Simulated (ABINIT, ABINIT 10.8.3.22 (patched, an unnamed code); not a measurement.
# How the form of the self-energy moves the gap of NaF (Villiaumite)

Aim: compare treatments of exchange, screening and correlation for the gap of NaF (Villiaumite).

Method: PBEsol and many-body steps on it, plane waves, in ABINIT 10.8.3.22 (patched build).

## (1) Starting point

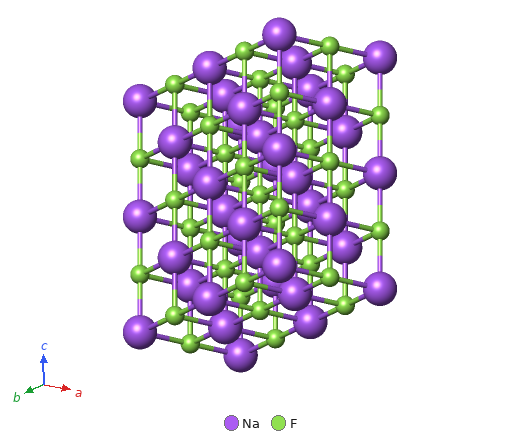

Start, viewed from a free direction; sodium purple, fluorine green. 1×2×2 cells are drawn. This picture shows the conventional cell, with its axes. Some periodic images of atoms are drawn too.

The cell and positions come from the Crystallography Open Database and are kept as given unless a step says otherwise.

## (2) Empty states on the mesh, 4×4×4 mesh, 90 bands

This step: ABINIT 10.8.3.22 (patched build); DFT, PBEsol, plane waves, norm-conserving pseudopotentials.

The sums over transitions need many empty states on a uniform mesh; this step solves for them.

Input file run.abi:

```
acell 3*1.0 Angstrom
rprim 
  -0.000000000000 2.320000000000 2.320000000000
  2.320000000000 -0.000000000000 2.320000000000
  2.320000000000 2.320000000000 -0.000000000000
ntypat 2
znucl 11 9
natom 2
typat 1 2
xred 
  0.000000000000 0.000000000000 0.000000000000
  0.500000000000 0.500000000000 0.500000000000
pp_dirpath "pseudos"
pseudos "Na.upf, F.upf"
ecut 38
ngkpt 4 4 4
nshiftk 1
shiftk 0 0 0
kptopt 1
chksymbreak 0
iscf -2
irdden 1
istwfk *1
nband 90
nbdbuf 8
tolwfr 1e-09
nstep 60
prtvol 0
indata_prefix "in"
outdata_prefix "out"
tmpdata_prefix "tmp"
```

Run with:

```bash
$ abinit run.abi > log
```

Numbers of over 12 decimals in the logs are rounded to 6 here.

The program printed:

```text
.Version 10.8.3.22 of ABINIT. v10.8.2 released Aug 2026.

 Symmetries : space group Fm -3 m (#225); Bravais cF (face-center cubic)
[... echo of the input left out ...]
== DATASET  1 ==================================================================
-   mpi_nproc: 1, omp_nthreads: -1 (-1 if OMP is not activated)

--- !DatasetInfo
iteration_state: {dtset: 1, }
dimensions: {natom: 2, nkpt: 8, mband: 90, nsppol: 1, nspinor: 1, nspden: 1, mpw: 1917, }
cutoff_energies: {ecut:  38.0, pawecutdg:  -1.0, }
[...]
4.26576    4.26576    4.26576    4.47887    4.47887    4.50510    4.50510    4.50510
   4.59000    4.60142    4.60142    4.60142    4.63970    4.63970    4.66159    4.70974
   4.70978    4.71025
 prteigrs : prtvol=0 or 1, do not print more k-points.

== END DATASET(S) ==============================================================
================================================================================

 -outvars: echo values of variables after computation  --------
            nband          90
             nkpt           8
          spgroup         225
 [... the other variables as echoed above ...]

 Calculation completed.
```

The job ended after 22 s (1 MPI rank of Arm Neoverse V2, shared host; peak memory 0.08 GiB).

This step gave:

| Item | Value |
| --- | --- |
| gap | 6.181 eV |
| k of the valence top | 0, 0, 0 |
| k of the conduction bottom | 0, 0, 0 |
| least direct gap | 6.181 eV |
| k points computed | 8 |
| lowest point of the top converged band, above the valence top | 116.0911 eV |

On this mesh the gap is 6.181 eV.

The density comes from a self-consistent run that is not shown.

## (3) Screening, 4×4×4 mesh, 38 bands, screening to 141.5 eV

The RPA dielectric matrix is built and inverted for each q.

This step: RPA screening on PBEsol, plane waves, norm-conserving pseudopotentials.

run.abi, as its differences from that of step 2:

```diff
@@ -20,10 +20,11 @@
 chksymbreak 0
-iscf -2
-irdden 1
 istwfk *1
-nband 90
-nbdbuf 8
-tolwfr 1e-09
-nstep 60
-prtvol 0
+occopt 1
+irdwfk 1
+optdriver 3
+nband 38
+ecuteps 5.2
+inclvkb 2
+awtr 1
+symchi 1
 indata_prefix "in"
```

Run with:

```bash
$ abinit run.abi > log
```

The program printed:

```text
.Version 10.8.3.22 of ABINIT. v10.8.2 released Aug 2026.

 Symmetries : space group Fm -3 m (#225); Bravais cF (face-center cubic)
[... echo of the input left out ...]
== DATASET  1 ==================================================================
-   mpi_nproc: 1, omp_nthreads: -1 (-1 if OMP is not activated)

--- !DatasetInfo
iteration_state: {dtset: 1, }
dimensions: {natom: 2, nkpt: 8, mband: 38, nsppol: 1, nspinor: 1, nspden: 1, mpw: 1917, }
cutoff_energies: {ecut:  38.0, pawecutdg:  -1.0, }
electrons: {nelect:   1.60000000E+01, charge:   0.00000000E+00, occopt:   1.00000000E+00, tsmear:   1.00000000E-02, }

 SCREENING: Calculation of the susceptibility and dielectric matrices

 Based on a program developped by R.W. Godby, V. Olevano, G. Onida, and L. Reining.
 Incorporated in ABINIT by V. Olevano, G.-M. Rignanese, and M. Torrent.
.Using double precision arithmetic ; gwpc =  8

[... cell and pseudopotentials left out ...]
--------------------------------------------------------------------------------

 ==== K-mesh for the wavefunctions ====
 Number of points in the irreducible wedge :     8
[... list of points left out ...]
 Together with 48 symmetry operations and time-reversal symmetry
 yields    64 points in the full Brillouin Zone.

 ==== Q-mesh for the screening function ====
 Number of points in the irreducible wedge :     8
[... list of points left out ...]
 Together with 48 symmetry operations and time-reversal symmetry
 yields    64 points in the full Brillouin Zone.

 setmesh: FFT mesh size selected  =    24x   24x   24
          total number of points  =        13824

 vcoul_init : cutoff-mode = AUXILIARY_FUNCTION
 q-points for optical limit:   1
     1)      0.000010    0.000020    0.000030

- screening: taking advantage of time-reversal symmetry
- Maximum band index for partially occupied states nbvw = 8
- Remaining bands to be divided among processors   nbcw = 30
- Number of bands treated by each node ~30

 Number of electrons calculated from density =   16.0000; Expected =   16.0000
 average of density, n =  0.094936
 r_s =    1.3599
 omega_plasma =   29.7215 [eV]

 calculating chi0 at frequencies [eV] :
  1    0.000000E+00    0.000000E+00
  2    0.000000E+00    2.972147E+01

--------------------------------------------------------------------------------
  q-point number  1        q = ( 0.000000, 0.000000, 0.000000) [r.l.u.]
--------------------------------------------------------------------------------
[... chi0 elements left out ...]
 For q-point:  0.000010 0.000020 0.000030
  dielectric constant =   1.8165
  dielectric constant without local fields =   1.9044

  Average fulfillment of the sum rule on Im[epsilon] for q-point    1 :     34.06  [%]
[... wings left out ...]
  q-point number  2        q = ( 0.250000, 0.000000, 0.000000) [r.l.u.]
--------------------------------------------------------------------------------
[... chi0 elements left out ...]
  Average fulfillment of the sum rule on Im[epsilon] for q-point    2 :     50.71  [%]

 [... 6 further q-points ...]
```

Elapsed: 8.5 s, on 1 MPI rank; peak memory 0.14 GiB.

Numbers from this step:

```
ε∞ with local fields, on this mesh, along the program's q direction : 1.817
the same without local fields                                       : 1.904
plasma frequency                                                    : 29.72 eV
plane waves in the screening matrix                                 : 113
```

Local fields lower ε∞ by 5 %. On a Γ-centred mesh this coarse the value itself is usually too large, while a short band sum pulls it down.

## (4) G0W0, Godby-Needs plasmon pole

The self-energy is evaluated for the states that the input lists, and the levels follow from it, in one-shot runs by the linearised quasiparticle equation.

This step: G0W0 on PBEsol, plane waves, norm-conserving pseudopotentials.

run.abi, as its differences from that of step 3:

```diff
@@ -23,8 +23,15 @@
 irdwfk 1
-optdriver 3
+optdriver 4
 nband 38
+gwcalctyp 0
+ecutsigx 38
+symsigma 1
+nkptgw 1
+kptgw 
+  0.0000000000 0.0000000000 0.0000000000
+bdgw 
+  6 12
 ecuteps 5.2
-inclvkb 2
-awtr 1
-symchi 1
+irdscr 1
+ppmodel 1
 indata_prefix "in"
```

Run with:

```bash
$ abinit run.abi > log
```

The program printed:

```text
.Version 10.8.3.22 of ABINIT. v10.8.2 released Aug 2026.

 Symmetries : space group Fm -3 m (#225); Bravais cF (face-center cubic)
[... echo of the input left out ...]
== DATASET  1 ==================================================================
-   mpi_nproc: 1, omp_nthreads: -1 (-1 if OMP is not activated)

--- !DatasetInfo
iteration_state: {dtset: 1, }
dimensions: {natom: 2, nkpt: 8, mband: 38, nsppol: 1, nspinor: 1, nspden: 1, mpw: 1917, }
cutoff_energies: {ecut:  38.0, pawecutdg:  -1.0, }
electrons: {nelect:   1.60000000E+01, charge:   0.00000000E+00, occopt:   1.00000000E+00, tsmear:   1.00000000E-02, }

 SIGMA: Calculation of the GW corrections

 Based on a program developped by R.W. Godby, V. Olevano, G. Onida, and L. Reining.
 Incorporated in ABINIT by V. Olevano, G.-M. Rignanese, and M. Torrent.
.Using double precision arithmetic ; gwpc =  8

[... cell and pseudopotentials left out ...]
--------------------------------------------------------------------------------

 ==== K-mesh for the wavefunctions ====
 Number of points in the irreducible wedge :     8
[... list of points left out ...]
 Together with 48 symmetry operations and time-reversal symmetry
 yields    64 points in the full Brillouin Zone.

 ==== Q-mesh for screening function ====
 Number of points in the irreducible wedge :     8
[... list of points left out ...]
 Together with 48 symmetry operations and time-reversal symmetry
 yields    64 points in the full Brillouin Zone.

 vcoul_init : cutoff-mode = AUXILIARY_FUNCTION
 q-points for optical limit:   1
     1)      0.000010    0.000020    0.000030
 setmesh: FFT mesh size selected  =    36x   36x   36
          total number of points  =        46656

 Number of electrons calculated from density =   16.0000; Expected =   16.0000
 average of density, n =  0.094936
 r_s =    1.3599
 omega_plasma =   29.7215 [eV]

 === KS Band Gaps ===
  >>>> For spin  1
   Minimum direct gap =   6.1803 [eV], located at k-point      :   0.0000  0.0000  0.0000
   Fundamental gap    =   6.1803 [eV], Top of valence bands at :   0.0000  0.0000  0.0000
                                       Bottom of conduction at :   0.0000  0.0000  0.0000
 SIGMA fundamental parameters:
 PLASMON POLE MODEL  1
 number of plane-waves for SigmaX                 1917
 number of plane-waves for SigmaC and W            113
 number of plane-waves for wavefunctions          1917
 number of bands                                    38
 number of independent spin polarizations            1
 number of spinorial components                      1
 number of k-points in IBZ                           8
 number of q-points in IBZ                           8
 number of symmetry operations                      48
 number of k-points in BZ                           64
 number of q-points in BZ                           64
 number of frequencies for dSigma/dE                 9
 frequency step for dSigma/dE [eV]                0.25
 number of omega for Sigma on real axis              0
 max omega for Sigma on real axis  [eV]           0.00
 zcut for avoiding poles [eV]                     0.10

 EPSILON^-1 parameters (SCR file):
 dimension of the eps^-1 matrix on file            113
 dimension of the eps^-1 matrix used               113
 number of plane-waves for wavefunctions          1917
 number of bands                                    38
 number of q-points in IBZ                           8
 number of frequencies                               2
 number of real frequencies                          1
 number of imag frequencies                          1

 matrix elements of self-energy operator (all in [eV])

 Perturbative Calculation

--- !SelfEnergy_ee
iteration_state: {dtset: 1, }
kpoint     : [   0.000,    0.000,    0.000, ]
spin       : 1
KS_gap     :    6.180
QP_gap     :   10.453
Delta_QP_KS:    4.273
data: !SigmaeeData |
     Band     E0 <VxcDFT>   SigX SigC(E0)      Z dSigC/dE  Sig(E)    E-E0       E
        6  -1.485 -22.214 -30.058   4.736   0.822  -0.216 -24.769  -2.555  -4.039
        7  -1.485 -22.214 -30.058   4.736   0.822  -0.216 -24.769  -2.555  -4.039
        8  -1.485 -22.214 -30.058   4.736   0.822  -0.216 -24.769  -2.555  -4.039
        9   4.696  -9.609  -5.258  -2.450   0.904  -0.106  -7.890   1.718   6.414
       10  17.416  -7.362  -2.141  -2.922   0.905  -0.104  -5.280   2.082  19.498
       11  17.416  -7.362  -2.141  -2.922   0.905  -0.104  -5.280   2.082  19.498
       12  17.416  -7.362  -2.141  -2.922   0.905  -0.104  -5.280   2.082  19.498

== END DATASET(S) ==============================================================
================================================================================

 -outvars: echo values of variables after computation  --------
           etotal      0.0000000000E+00
            nband          38
             nkpt           8
          spgroup         225
 [... the other variables as echoed above ...]

 Calculation completed.
```

Elapsed: 2.9 s, on 1 MPI rank; peak memory 0.14 GiB.

Numbers from this step:

```
G0W0 gap on the points computed              : 10.45 eV
starting gap on the mesh                     : 6.181 eV
k of the valence top                         : 0, 0, 0
k of the conduction bottom                   : 0, 0, 0
Z at the valence top                         : 0.822
Z at the conduction bottom                   : 0.904
least direct G0W0 gap on the computed points : 10.45 eV
```

The gap on the mesh goes from 6.18 eV to 10.45 eV, a correction of +4.27 eV.

## (5) G0W0, Engel-Farid plasmon pole

run.abi, as its differences from that of step 4:

```diff
@@ -35,3 +35,3 @@
 irdscr 1
-ppmodel 1
+ppmodel 4
 indata_prefix "in"
```

Run with:

```bash
$ abinit run.abi > log
```

The program printed:

```text
.Version 10.8.3.22 of ABINIT. v10.8.2 released Aug 2026.

 Symmetries : space group Fm -3 m (#225); Bravais cF (face-center cubic)
[... echo of the input left out ...]
== DATASET  1 ==================================================================
-   mpi_nproc: 1, omp_nthreads: -1 (-1 if OMP is not activated)

--- !DatasetInfo
iteration_state: {dtset: 1, }
dimensions: {natom: 2, nkpt: 8, mband: 38, nsppol: 1, nspinor: 1, nspden: 1, mpw: 1917, }
cutoff_energies: {ecut:  38.0, pawecutdg:  -1.0, }
electrons: {nelect:   1.60000000E+01, charge:   0.00000000E+00, occopt:   1.00000000E+00, tsmear:   1.00000000E-02, }

 SIGMA: Calculation of the GW corrections

 Based on a program developped by R.W. Godby, V. Olevano, G. Onida, and L. Reining.
 Incorporated in ABINIT by V. Olevano, G.-M. Rignanese, and M. Torrent.
.Using double precision arithmetic ; gwpc =  8

[... cell and pseudopotentials left out ...]
--------------------------------------------------------------------------------

 ==== K-mesh for the wavefunctions ====
 Number of points in the irreducible wedge :     8
[... list of points left out ...]
 Together with 48 symmetry operations and time-reversal symmetry
 yields    64 points in the full Brillouin Zone.

 ==== Q-mesh for screening function ====
 Number of points in the irreducible wedge :     8
[... list of points left out ...]
 Together with 48 symmetry operations and time-reversal symmetry
 yields    64 points in the full Brillouin Zone.

 vcoul_init : cutoff-mode = AUXILIARY_FUNCTION
 q-points for optical limit:   1
     1)      0.000010    0.000020    0.000030
 setmesh: FFT mesh size selected  =    36x   36x   36
          total number of points  =        46656

 Number of electrons calculated from density =   16.0000; Expected =   16.0000
[...]
number of q-points in BZ                           64
 number of frequencies for dSigma/dE                 9
 frequency step for dSigma/dE [eV]                0.25
 number of omega for Sigma on real axis              0
 max omega for Sigma on real axis  [eV]           0.00
 zcut for avoiding poles [eV]                     0.10

 EPSILON^-1 parameters (SCR file):
 dimension of the eps^-1 matrix on file            113
 dimension of the eps^-1 matrix used               113
 number of plane-waves for wavefunctions          1917
 number of bands                                    38
 number of q-points in IBZ                           8
 number of frequencies                               2
 number of real frequencies                          1
 number of imag frequencies                          1

 matrix elements of self-energy operator (all in [eV])

 Perturbative Calculation

--- !SelfEnergy_ee
iteration_state: {dtset: 1, }
kpoint     : [   0.000,    0.000,    0.000, ]
spin       : 1
KS_gap     :    6.180
QP_gap     :   10.473
Delta_QP_KS:    4.293
data: !SigmaeeData |
     Band     E0 <VxcDFT>   SigX SigC(E0)      Z dSigC/dE  Sig(E)    E-E0       E
        6  -1.485 -22.214 -30.058   4.700   0.837  -0.195 -24.845  -2.631  -4.116
        7  -1.485 -22.214 -30.058   4.700   0.837  -0.195 -24.845  -2.631  -4.116
        8  -1.485 -22.214 -30.058   4.700   0.837  -0.195 -24.845  -2.631  -4.116
        9   4.696  -9.609  -5.258  -2.532   0.913  -0.095  -7.947   1.662   6.357
       10  17.416  -7.362  -2.141  -2.965   0.913  -0.095  -5.302   2.059  19.476
       11  17.416  -7.362  -2.141  -2.965   0.913  -0.095  -5.302   2.059  19.476
       12  17.416  -7.362  -2.141  -2.965   0.913  -0.095  -5.302   2.059  19.476

== END DATASET(S) ==============================================================
================================================================================

 -outvars: echo values of variables after computation  --------
           etotal      0.0000000000E+00
            nband          38
             nkpt           8
          spgroup         225
 [... the other variables as echoed above ...]

 Calculation completed.
```

Elapsed: 2.2 s, on 1 MPI rank; peak memory 0.15 GiB.

Numbers from this step:

* G0W0 gap on the points computed: 10.47 eV
* starting gap on the mesh: 6.181 eV
* k of the valence top: 0, 0, 0
* k of the conduction bottom: 0, 0, 0
* Z at the valence top: 0.837
* Z at the conduction bottom: 0.913
* least direct G0W0 gap on the computed points: 10.47 eV

Against G0W0 in ABINIT (4×4×4 mesh, 38 bands, screening to 141.5 eV, Godby-Needs plasmon pole), the gap moves by +0.020 eV.

## (6) G0W0, von der Linden-Horsch plasmon pole

run.abi, as its differences from that of step 5:

```diff
@@ -35,3 +35,3 @@
 irdscr 1
-ppmodel 4
+ppmodel 3
 indata_prefix "in"
```

Run with:

```bash
$ abinit run.abi > log
```

The program printed:

```text
.Version 10.8.3.22 of ABINIT. v10.8.2 released Aug 2026.

 Symmetries : space group Fm -3 m (#225); Bravais cF (face-center cubic)
[... echo of the input left out ...]
== DATASET  1 ==================================================================
-   mpi_nproc: 1, omp_nthreads: -1 (-1 if OMP is not activated)

--- !DatasetInfo
iteration_state: {dtset: 1, }
dimensions: {natom: 2, nkpt: 8, mband: 38, nsppol: 1, nspinor: 1, nspden: 1, mpw: 1917, }
cutoff_energies: {ecut:  38.0, pawecutdg:  -1.0, }
[...]
10  17.416  -7.362  -2.141  -3.088   0.950  -0.053  -5.335   2.026  19.443
       11  17.416  -7.362  -2.141  -3.088   0.950  -0.053  -5.335   2.026  19.443
       12  17.416  -7.362  -2.141  -3.088   0.950  -0.053  -5.335   2.026  19.443

== END DATASET(S) ==============================================================
================================================================================

 -outvars: echo values of variables after computation  --------
           etotal      0.0000000000E+00
            nband          38
             nkpt           8
          spgroup         225
 [... the other variables as echoed above ...]

 Calculation completed.
```

The job ended after 2.2 s (1 MPI rank; peak memory 0.15 GiB).

Numbers from this step:

```yaml
g0w0_gap_on_the_points_computed: 10.72 eV
starting_gap_on_the_mesh: 6.181 eV
k_of_the_valence_top: 0, 0, 0
k_of_the_conduction_bottom: 0, 0, 0
least_direct_g0w0_gap_on_the_computed_points: 10.72 eV
```

Against G0W0 in ABINIT (4×4×4 mesh, 38 bands, screening to 141.5 eV, Godby-Needs plasmon pole), the gap moves by +0.267 eV.

## (7) One-shot COHSEX

This step: one-shot COHSEX on PBEsol, plane waves, norm-conserving pseudopotentials.

run.abi, as its differences from that of step 6:

```diff
@@ -25,3 +25,3 @@
 nband 38
-gwcalctyp 0
+gwcalctyp 7
 ecutsigx 38
@@ -35,3 +35,2 @@
 irdscr 1
-ppmodel 3
 indata_prefix "in"
```

Run with:

```bash
$ abinit run.abi > log
```

The program printed:

```text
.Version 10.8.3.22 of ABINIT. v10.8.2 released Aug 2026.

 Symmetries : space group Fm -3 m (#225); Bravais cF (face-center cubic)
[... echo of the input left out ...]
== DATASET  1 ==================================================================
-   mpi_nproc: 1, omp_nthreads: -1 (-1 if OMP is not activated)

--- !DatasetInfo
iteration_state: {dtset: 1, }
dimensions: {natom: 2, nkpt: 8, mband: 38, nsppol: 1, nspinor: 1, nspden: 1, mpw: 1917, }
cutoff_energies: {ecut:  38.0, pawecutdg:  -1.0, }
[...]
10  17.416  -7.362  -2.141  -3.672   1.000   0.000  -5.813   1.549  18.965
       11  17.416  -7.362  -2.141  -3.672   1.000   0.000  -5.813   1.549  18.965
       12  17.416  -7.362  -2.141  -3.672   1.000   0.000  -5.813   1.549  18.965

== END DATASET(S) ==============================================================
================================================================================

 -outvars: echo values of variables after computation  --------
           etotal      0.0000000000E+00
            nband          38
             nkpt           8
          spgroup         225
 [... the other variables as echoed above ...]

 Calculation completed.
```

Elapsed: 1.8 s, on 1 MPI rank; peak memory 0.14 GiB.

Numbers from this step:

```yaml
quasiparticle_gap_on_the_points_computed: 12.45 eV
starting_gap_on_the_mesh: 6.181 eV
k_of_the_valence_top: 0, 0, 0
k_of_the_conduction_bottom: 0, 0, 0
least_direct_quasiparticle_gap_on_the_computed_points: 12.45 eV
```

Against G0W0 in ABINIT (4×4×4 mesh, 38 bands, screening to 141.5 eV, Godby-Needs plasmon pole), the gap moves by +1.994 eV.

[end of part 1 of 2]

[Paths, hosts, dates, memory and timing lines, banners, echoed tables and standing remarks are left out of the program output.]

[Logs are printed without paths, hosts, clocks, repeated set-up lines and the standing remarks that a program may print on its own settings, such as how far it seeks lower states.]

[Runs of the session that timed out or met a known fault of the program may be left out.]

[Hosts, paths, dates, database ids (printed as entryN), source tags and the programs' standing remarks are cut or masked in the printed files.]

[G0W0 gaps are taken among the corrected bands and points alone; a level outside them can change the order at an edge.]

[Where the unnamed code stands beside ABINIT at settings called matched, ABINIT's density can come from a denser mesh and the files from another edition; pairs whose starting gaps differed by over 0.03 eV were left out, so agreement reads better than it is.]
